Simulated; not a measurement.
# Single-point calculation of B2H2IF

The run: single-point calculation of B2H2IF. Method and program: RHF-CCSD(T), frozen core/def2-TZVPP.

The geometry comes from this level: PBE0-D4/def2-TZVP.

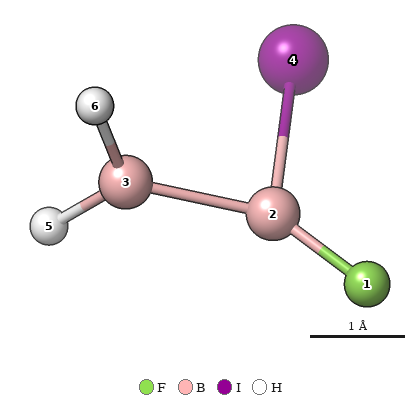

Figure 1. The input geometry (ball-and-stick view, seen at a tilt; atoms are numbered from 1 in the order of the input). Bond lengths as drawn: B–B 1.63 Å, B–F 1.30 Å, B–H 1.19 Å and B–I 2.20 Å.

Input file
```yaml
crystal:
  periodic: [false, false, false]
  atoms:
    - {symbol: F, position_ang: [-0.489434, 1.696413, 0.226587]}
    - {symbol: B, position_ang: [-0.203654, 0.437291, 0.338988]}
    - {symbol: B, position_ang: [-0.493731, -1.083801, -0.167090]}
    - {symbol: I, position_ang: [1.315815, -0.260181, 1.775788]}
    - {symbol: H, position_ang: [-1.286630, -1.765793, 0.410978]}
    - {symbol: H, position_ang: [0.173003, -1.562891, -1.035388]}
basis:
  gaussian: {orbitals: def2-TZVPP}
correlation: {method: ccsd_t}
```

Hardware: 2 threads of Intel Xeon @ 2.50GHz, 11 GiB of memory available, shared host.

Run as:
```bash
dft run in.yaml --threads 2 --pin off --events-out ev --progress --plain --max-ram 4352MiB
```

The program's output
```
Functional definition: HF
  name "HF"
  cite "Fock, Z. Phys. 61, 126 (1930) doi:10.1007/BF01340294"
  parent pbe
  exchange = exact_x
  correlation = 0
1228 factors; integrals over basis functions are off by at most 1.1e-3 eV
mean field evaluation 1: about -12154.5970 eV, gradient 2.5e1 eV
mean field evaluation 2: about -12154.6871 eV, gradient 2.5e1 eV
mean field evaluation 4: about -12156.3571 eV, gradient 3.2e0 eV
mean field evaluation 8: about -12156.4125 eV, gradient 3.7e-1 eV
mean field evaluation 16: about -12156.4139 eV, gradient 2.1e-6 eV
mean field -12156.41385827 eV, -446.7399693783 hartree, gradient 2.1e-6 eV, S^2 0.000000; 0 other end points of the search recorded, 0 dependent functions left out
7 core orbitals not correlated: weight in the atoms' cores, before any rotation towards them, 1.000 or more for the frozen orbitals, at most 0.000 for the correlated occupied ones
reference -12156.41385827 eV, -446.7399693783 hartree; 16, 16 occupied and 148, 148 virtual orbitals, 1228 factors
second order -25.61994469 eV of doubles, -0.00000000 eV of singles
cycle   1  -24.63727765 eV  change    9.8e-1 eV  update   1.1e-1
cycle   2  -25.24488266 eV  change   -6.1e-1 eV  update   3.3e-2
cycle   3  -25.36653380 eV  change   -1.2e-1 eV  update   1.8e-2
cycle   4  -25.32966251 eV  change    3.7e-2 eV  update   5.4e-3
cycle   5  -25.32843965 eV  change    1.2e-3 eV  update   2.8e-3
cycle   6  -25.33049211 eV  change   -2.1e-3 eV  update   7.9e-4
cycle   7  -25.32975165 eV  change    7.4e-4 eV  update   3.5e-4
cycle   8  -25.32963018 eV  change    1.2e-4 eV  update   1.2e-4
cycle   9  -25.32974483 eV  change   -1.1e-4 eV  update   5.2e-5
cycle  10  -25.32973865 eV  change    6.2e-6 eV  update   2.0e-5
```

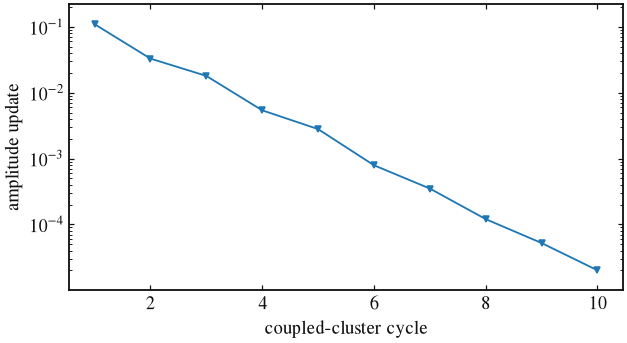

Figure 2. Convergence of the coupled-cluster equations: amplitude update against the coupled-cluster cycle. The residual falls at every step.

```
perturbative correction -0.74516894 eV, -0.0273844535 hartree
Total energy: -12182.48876587 eV, -447.6982045581 hartree
```

Summary

| quantity | value |
| --- | --- |
| outcome | converged |
| total energy | −12182.4888 eV |
| mean-field energy | −12156.4139 eV |
| CCSD correlation | −25.3297 eV |
| (T) correction | −0.7452 eV |
| T1 diagnostic | 0.013 |
| SCF solution under orbital rotations | stable |
| wall time | 67 s (CPU time 2.2 min) |
| peak memory | 1.8 GiB |
